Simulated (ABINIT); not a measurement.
CeO$_{2}$: hubbard response calculation (part 1 of 4)

CeO$_{2}$ (Fm-3m, 3 atoms in the cell), computed with Kohn-Sham DFT of a periodic cell, PBE, DFT+U, JTH PAW PBE v2.0, spin-polarised (ABINIT 10.8.3).

The structure derives from an entry of the Crystallography Open Database.

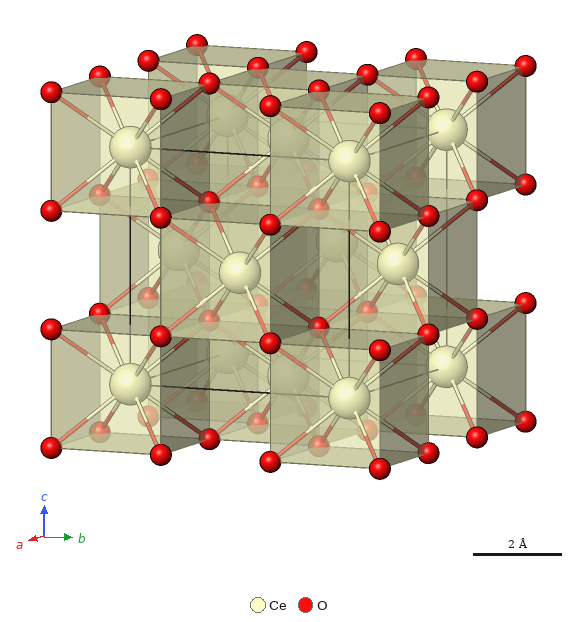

Figure 1. The structure (polyhedral view of the cell 4 times as large as that of the calculation, set on its symmetry axes, seen slightly off an axis; polyhedra are completed across the faces of the cell). An atom can appear more than once, as a periodic image.

## Input file
```
# Datasets
ndtset 3

# Pseudopotentials
pp_dirpath "./"
pseudos "Ce.GGA_PBE-JTH.xml, O.GGA_PBE-JTH.xml"

# Structure
acell 3*1.0 Angstrom
rprim
     0.0000000000     2.7470236500     2.7470236500
     2.7470236500     0.0000000000     2.7470236500
     2.7470236500     2.7470236500     0.0000000000
ntypat 2
znucl 58 8
natom 3
typat 1 2 2
chkprim 0
chksymtnons 0
tolsym 1.0e-6
xred
            0.0            0.0            0.0
            3/4            3/4            3/4
            1/4            1/4            1/4

# Plane-wave basis
ecut 625.861884 eV
pawecutdg 45.0
pawxcdev 0
ecutsm 0.5

# k points
kptopt 2
ngkpt 4 4 4
nshiftk 1
shiftk 0.0 0.0 0.0

# Exchange and correlation
ixc 11

# Bands and occupations
nband 20
occopt 3
tsmear 0.05 eV

# Spin
nsppol 2
spinat
     0.0000000000     0.0000000000     1.0000000000
     0.0000000000     0.0000000000     0.0000000000
     0.0000000000     0.0000000000     0.0000000000
nsym 1

# DFT+U
usepawu 1
lpawu 3 -1
upawu 0.0 0.0 eV
jpawu 0.0 0.0 eV
dmatpuopt 1

# SCF cycle
nstep 120
tolvrs 1.0e-9

# Output
prteig 0
prtebands 0
prtden 0
prtwf 0

# Linear response
irdwfk 1
macro_uj 1
pawujat 1
pawujv1 -0.1 eV
pawujv2 0.05 eV
pawujv3 0.1 eV
```

## File gs.abi
```
# Pseudopotentials
pp_dirpath "./"
pseudos "Ce.GGA_PBE-JTH.xml, O.GGA_PBE-JTH.xml"

# Structure
acell 3*1.0 Angstrom
rprim
     0.0000000000     2.7470236500     2.7470236500
     2.7470236500     0.0000000000     2.7470236500
     2.7470236500     2.7470236500     0.0000000000
ntypat 2
znucl 58 8
natom 3
typat 1 2 2
chkprim 0
chksymtnons 0
tolsym 1.0e-6
xred
            0.0            0.0            0.0
            3/4            3/4            3/4
            1/4            1/4            1/4

# Plane-wave basis
ecut 625.861884 eV
pawecutdg 45.0
pawxcdev 0
ecutsm 0.5

# k points
kptopt 2
ngkpt 4 4 4
nshiftk 1
shiftk 0.0 0.0 0.0

# Exchange and correlation
ixc 11

# Bands and occupations
nband 20
occopt 3
tsmear 0.05 eV

# Spin
nsppol 2
spinat
     0.0000000000     0.0000000000     1.0000000000
     0.0000000000     0.0000000000     0.0000000000
     0.0000000000     0.0000000000     0.0000000000
nsym 1

# DFT+U
usepawu 1
lpawu 3 -1
upawu 0.0 0.0 eV
jpawu 0.0 0.0 eV
dmatpuopt 1

# SCF cycle
nstep 120
tolvrs 1.0e-9

# Output
prteig 0
prtebands 0
prtden 0
```

Run as:
```bash
abinit gs.abi > log 2>&1
ln -s gso_WFK runi_DS1_WFK
ln -s gso_WFK runi_DS2_WFK
ln -s gso_WFK runi_DS3_WFK
abinit run.abi > log 2>&1
lruj runo_DS1_LRUJ.nc runo_DS2_LRUJ.nc runo_DS3_LRUJ.nc > lruj.log 2>&1
```

## What the program printed
```
.Version 10.8.3 of ABINIT
 DATASET    1 : space group P1 (#  1); Bravais aP (primitive triclinic)
================================================================================
 Values of the parameters that define the memory need for DATASET  1.
     intxc =       0    ionmov =       0      iscf =      17    lmnmax =      32
     lnmax =       8     mgfft =      32  mpssoang =       4    mqgrid =    3001
     natom =       3  nloc_mem =       2    nspden =       2   nspinor =       1
    nsppol =       2      nsym =       1    n1xccc =       1    ntypat =       2
    occopt =       3   xclevel =       2
       mpw =        1480          nfft =       32768          nkpt =          36
 PAW method is used; the additional fine FFT grid is defined by:
   mgfftf=        48    nfftf =    110592
================================================================================
================================================================================

 DATASET    2 : space group P1 (#  1); Bravais aP (primitive triclinic)
================================================================================
 Values of the parameters that define the memory need for DATASET  2.
     intxc =       0    ionmov =       0      iscf =      17    lmnmax =      32
     lnmax =       8     mgfft =      32  mpssoang =       4    mqgrid =    3001
     natom =       3  nloc_mem =       2    nspden =       2   nspinor =       1
    nsppol =       2      nsym =       1    n1xccc =       1    ntypat =       2
    occopt =       3   xclevel =       2
       mpw =        1480          nfft =       32768          nkpt =          36
 PAW method is used; the additional fine FFT grid is defined by:
   mgfftf=        48    nfftf =    110592
================================================================================
================================================================================

 DATASET    3 : space group P1 (#  1); Bravais aP (primitive triclinic)
================================================================================
 Values of the parameters that define the memory need for DATASET  3.
     intxc =       0    ionmov =       0      iscf =      17    lmnmax =      32
     lnmax =       8     mgfft =      32  mpssoang =       4    mqgrid =    3001
     natom =       3  nloc_mem =       2    nspden =       2   nspinor =       1
    nsppol =       2      nsym =       1    n1xccc =       1    ntypat =       2
    occopt =       3   xclevel =       2
       mpw =        1480          nfft =       32768          nkpt =          36
 PAW method is used; the additional fine FFT grid is defined by:
   mgfftf=        48    nfftf =    110592
================================================================================
================================================================================

--------------------------------------------------------------------------------
------------- Echo of variables that govern the present computation ------------
--------------------------------------------------------------------------------
 -outvars: echo values of preprocessed input variables --------
            acell      1.8897261259E+00  1.8897261259E+00  1.8897261259E+00 Bohr
              amu      1.40115000E+02  1.59994000E+01
         atvshift1      -0.00367   -0.00367   -0.00367   -0.00367   -0.00367
                        -0.00367   -0.00367   -0.00367   -0.00367   -0.00367
                        -0.00367   -0.00367   -0.00367   -0.00367    0.00000
                         0.00000    0.00000    0.00000    0.00000    0.00000
                         0.00000    0.00000    0.00000    0.00000    0.00000
                         0.00000    0.00000    0.00000    0.00000    0.00000
                         0.00000    0.00000    0.00000    0.00000    0.00000
                         0.00000    0.00000    0.00000    0.00000    0.00000
                         0.00000    0.00000
         atvshift2       0.00184    0.00184    0.00184    0.00184    0.00184
                         0.00184    0.00184    0.00184    0.00184    0.00184
                         0.00184    0.00184    0.00184    0.00184    0.00000
                         0.00000    0.00000    0.00000    0.00000    0.00000
                         0.00000    0.00000    0.00000    0.00000    0.00000
                         0.00000    0.00000    0.00000    0.00000    0.00000
                         0.00000    0.00000    0.00000    0.00000    0.00000
                         0.00000    0.00000    0.00000    0.00000    0.00000
                         0.00000    0.00000
         atvshift3       0.00367    0.00367    0.00367    0.00367    0.00367
                         0.00367    0.00367    0.00367    0.00367    0.00367
                         0.00367    0.00367    0.00367    0.00367    0.00000
                         0.00000    0.00000    0.00000    0.00000    0.00000
                         0.00000    0.00000    0.00000    0.00000    0.00000
                         0.00000    0.00000    0.00000    0.00000    0.00000
                         0.00000    0.00000    0.00000    0.00000    0.00000
                         0.00000    0.00000    0.00000    0.00000    0.00000
                         0.00000    0.00000
          chkprim           0
      chksymtnons           0
           diemix      4.50000000E-01
        dmatpuopt           1
             ecut      2.30000000E+01 Hartree
           ecutsm      5.00000000E-01 Hartree
           irdwfk           1
              ixc          11
           jdtset        1    2    3
           kptopt           2
         kptrlatt        4    0    0      0    4    0      0    0    4
          kptrlen      2.93654226E+01
            lpawu           3      -1
         macro_uj        1
            natom           3
            nband          20
        natvshift        7
           ndtset           3
            ngfft          32      32      32
          ngfftdg          48      48      48
             nkpt          36
           nspden           2
           nsppol           2
            nstep         120
             nsym           1
           ntypat           2
           occopt           3
        pawecutdg      4.50000000E+01 Hartree
           pawujv1    -3.6749322176E-03 Hartree
           pawujv2     1.8374661088E-03 Hartree
           pawujv3     3.6749322176E-03 Hartree
         pawxcdev           0
           prtden           0
        prtebands           0
           prteig           0
            prtwf           0
            rprim      0.0000000000E+00  2.7470236500E+00  2.7470236500E+00
                       2.7470236500E+00  0.0000000000E+00  2.7470236500E+00
                       2.7470236500E+00  2.7470236500E+00  0.0000000000E+00
          spgroup           1
           spinat      0.0000000000E+00  0.0000000000E+00  1.0000000000E+00
                       0.0000000000E+00  0.0000000000E+00  0.0000000000E+00
                       0.0000000000E+00  0.0000000000E+00  0.0000000000E+00
           tolsym      1.00000000E-06
           tolvrs      1.00000000E-09
           tsmear      1.83746611E-03 Hartree
            typat      1  2  2
          usepawu           1
           useylm           1
           xangst      0.0000000000E+00  0.0000000000E+00  0.0000000000E+00
                       4.1205354750E+00  4.1205354750E+00  4.1205354750E+00
                       1.3735118250E+00  1.3735118250E+00  1.3735118250E+00
            xcart      0.0000000000E+00  0.0000000000E+00  0.0000000000E+00
                       7.7866835398E+00  7.7866835398E+00  7.7866835398E+00
                       2.5955611799E+00  2.5955611799E+00  2.5955611799E+00
             xred      0.0000000000E+00  0.0000000000E+00  0.0000000000E+00
                       7.5000000000E-01  7.5000000000E-01  7.5000000000E-01
                       2.5000000000E-01  2.5000000000E-01  2.5000000000E-01
            znucl       58.00000    8.00000

================================================================================

 chkinp: Checking input parameters for consistency, jdtset=   1.

 chkinp: Checking input parameters for consistency, jdtset=   2.

 chkinp: Checking input parameters for consistency, jdtset=   3.

================================================================================
== DATASET  1 ==================================================================

--- !DatasetInfo
iteration_state: {dtset: 1, }
dimensions: {natom: 3, nkpt: 36, mband: 20, nsppol: 2, nspinor: 1, nspden: 2, mpw: 1480, }
cutoff_energies: {ecut:  23.0, pawecutdg:  45.0, }
electrons: {nelect:   2.40000000E+01, charge:   0.00000000E+00, occopt:   3.00000000E+00, tsmear:   1.83746611E-03, }
meta: {optdriver: 0, ionmov: 0, optcell: 0, iscf: 17, paral_kgb: 0, }
...

 Exchange-correlation functional for the present dataset will be:
  GGA: Perdew-Burke-Ernzerhof functional - ixc=11
  J.P.Perdew, K.Burke, M.Ernzerhof, PRL 77, 3865 (1996)

 Real(R)+Recip(G) space primitive vectors, cartesian coordinates (Bohr,Bohr^-1):
 R(1)=  0.0000000  5.1911224  5.1911224  G(1)= -0.0963183  0.0963183  0.0963183
 R(2)=  5.1911224  0.0000000  5.1911224  G(2)=  0.0963183 -0.0963183  0.0963183
 R(3)=  5.1911224  5.1911224  0.0000000  G(3)=  0.0963183  0.0963183 -0.0963183
 Unit cell volume ucvol=  2.7977815E+02 bohr^3
 Angles (23,13,12)=  6.00000000E+01  6.00000000E+01  6.00000000E+01 degrees

 Coarse grid specifications (used for wave-functions):

 getcut: wavevector=  0.0000  0.0000  0.0000  ngfft=  32  32  32
         ecut(hartree)=     23.000   => boxcut(ratio)=   2.01904

 Fine grid specifications (used for densities):

 getcut: wavevector=  0.0000  0.0000  0.0000  ngfft=  48  48  48
         ecut(hartree)=     45.000   => boxcut(ratio)=   2.16518

--- Pseudopotential description ------------------------------------------------
- pspini: atom type   1  psp file is ./Ce.GGA_PBE-JTH.xml
 Pseudopotential format is: paw10
 basis_size (lnmax)=  8 (lmn_size= 32), orbitals=   0   0   1   1   2   2   3   3
 Spheres core radius: rc_sph= 2.50512432
 Shapefunction is SIN type: shapef(r)=[sin(pi*r/rshp)/(pi*r/rshp)]**2
 Radius for shape functions =  2.20460234
 Compensation charge density is not taken into account in XC energy/potential

- pspini: atom type   2  psp file is ./O.GGA_PBE-JTH.xml
 Pseudopotential format is: paw10
 basis_size (lnmax)=  4 (lmn_size=  8), orbitals=   0   0   1   1
 Spheres core radius: rc_sph= 1.41465230
 Shapefunction is SIN type: shapef(r)=[sin(pi*r/rshp)/(pi*r/rshp)]**2
 Radius for shape functions =  1.20231231
 Compensation charge density is not taken into account in XC energy/potential

   8.88351861E+02                                ecore*ucvol(ha*bohr**3)
--------------------------------------------------------------------------------

-inwffil : will read wavefunctions from disk file runi_DS1_WFK

 ******************************************
 DFT+U Method used: FLL
 ******************************************

================================================================================

--- !BeginCycle
iteration_state: {dtset: 1, }
solver: {iscf: 17, nstep: 120, nline: 4, wfoptalg: 10, }
tolerances: {tolvrs: 1.00E-09, }
...

     iter   Etot(hartree)      deltaE(h)  residm     nres2   difmagsph maxmagsph
 ETOT  1  -71.808036715313    -7.181E+01 9.302E-07 5.516E-02 2.741E-07 2.741E-07
 ETOT  2  -71.808160776674    -1.241E-04 4.573E-06 2.164E-01 1.109E-06 9.115E-07
 ETOT  3  -71.807972138066     1.886E-04 6.366E-04 1.530E-02 4.316E-07 7.502E-07
 ETOT  4  -71.807993839321    -2.170E-05 6.024E-06 1.519E-02 9.855E-07 1.540E-06
 ETOT  5  -71.807983246347     1.059E-05 9.434E-06 6.910E-04 3.922E-06 2.382E-06
 ETOT  6  -71.807985273464    -2.027E-06 6.799E-06 2.305E-03 1.528E-05 1.743E-05
 ETOT  7  -71.807984049296     1.224E-06 2.206E-06 4.889E-04 4.927E-06 1.258E-05
 ETOT  8  -71.807984735690    -6.864E-07 3.229E-06 1.074E-03 2.231E-06 1.037E-05
 ETOT  9  -71.807983794543     9.411E-07 1.234E-06 8.178E-06 1.971E-06 8.541E-06
 ETOT 10  -71.807984243356    -4.488E-07 1.255E-07 2.592E-04 2.771E-06 5.769E-06
 ETOT 11  -71.807984340070    -9.671E-08 2.211E-08 3.806E-04 1.928E-06 5.493E-06
 ETOT 12  -71.807984034149     3.059E-07 6.212E-08 4.481E-05 2.332E-06 6.177E-06
 ETOT 13  -71.807984011805     2.234E-08 2.075E-08 7.284E-06 2.322E-06 4.957E-06
 ETOT 14  -71.807984012783    -9.780E-10 2.921E-09 3.925E-06 7.369E-07 4.221E-06
 ETOT 15  -71.807984015338    -2.554E-09 1.401E-10 6.261E-06 9.987E-07 3.312E-06
 ETOT 16  -71.807984010683     4.655E-09 7.665E-10 1.010E-06 1.562E-06 1.820E-06
 ETOT 17  -71.807984010026     6.564E-10 6.379E-10 2.513E-07 9.713E-07 8.483E-07
 ETOT 18  -71.807984009873     1.534E-10 3.058E-10 3.387E-08 4.966E-08 8.032E-07
 ETOT 19  -71.807984009897    -2.385E-11 1.093E-10 2.032E-09 2.297E-07 5.736E-07
 ETOT 20  -71.807984009898    -1.592E-12 4.005E-11 5.392E-10 1.548E-07 4.188E-07

 At SCF step   20       nres2   =  5.39E-10 < tolvrs=  1.00E-09 =>converged.

 Cartesian components of stress tensor (hartree/bohr^3)
  sigma(1 1)= -7.02584025E-07  sigma(3 2)=  6.38282472E-12
  sigma(2 2)= -7.02681686E-07  sigma(3 1)=  1.27549729E-10
  sigma(3 3)= -7.02583556E-07  sigma(2 1)=  1.05389794E-10

--- !ResultsGS
iteration_state: {dtset: 1, }
comment   : Summary of ground state results
lattice_vectors:
- [  0.0000000,   5.1911224,   5.1911224, ]
- [  5.1911224,   0.0000000,   5.1911224, ]
- [  5.1911224,   5.1911224,   0.0000000, ]
lattice_lengths: [   7.34136,    7.34136,    7.34136, ]
lattice_angles: [ 60.000,  60.000,  60.000, ] # degrees, (23, 13, 12)
lattice_volume:   2.7977815E+02
convergence: {deltae: -1.592E-12, res2:  5.392E-10, residm:  4.005E-11, diffor: null, }
etotal    :  -7.18079840E+01
entropy   :   0.00000000E+00
fermie    :   2.71948157E-01
cartesian_stress_tensor: # hartree/bohr^3
- [ -7.02584025E-07,   1.05389794E-10,   1.27549729E-10, ]
- [  1.05389794E-10,  -7.02681686E-07,   6.38282472E-12, ]
- [  1.27549729E-10,   6.38282472E-12,  -7.02583556E-07, ]
pressure_GPa:   2.0672E-02
xred      :
- [  0.0000E+00,   0.0000E+00,   0.0000E+00, Ce]
- [  7.5000E-01,   7.5000E-01,   7.5000E-01,  O]
- [  2.5000E-01,   2.5000E-01,   2.5000E-01,  O]
cartesian_forces: # hartree/bohr
- [ -8.18025125E-08,  -6.35576299E-09,  -1.08032674E-08, ]
- [  4.45801056E-08,   3.78072642E-08,   1.14418899E-08, ]
- [  3.72224069E-08,  -3.14515012E-08,  -6.38622465E-10, ]
force_length_stats: {min:   4.87351243E-08, max:   8.27572194E-08, mean:   6.36849492E-08, }
...

 Integrated electronic and magnetization densities in atomic spheres:
 ------------------------------------------------------------------------------------------------------------
 Radius=ratsph(iatom), smearing ratsm=  0.0000. Diff(up-dn)=approximate z local magnetic moment.
    Atom    Radius    up_density   dn_density  Total(up+dn)  Diff(up-dn)
    1 Ce   2.50512     4.487757     4.487756      8.975513     0.000000
    2  O   1.41465     2.274888     2.274889      4.549777    -0.000000
    3  O   1.41465     2.274888     2.274889      4.549777    -0.000000
```

Run time: the ABINIT run behind this (3 atoms in its input) took 7.5 min of wall time on one thread of AMD EPYC 9R45 (Zen 5). The host was shared with other jobs, which can slow a run.
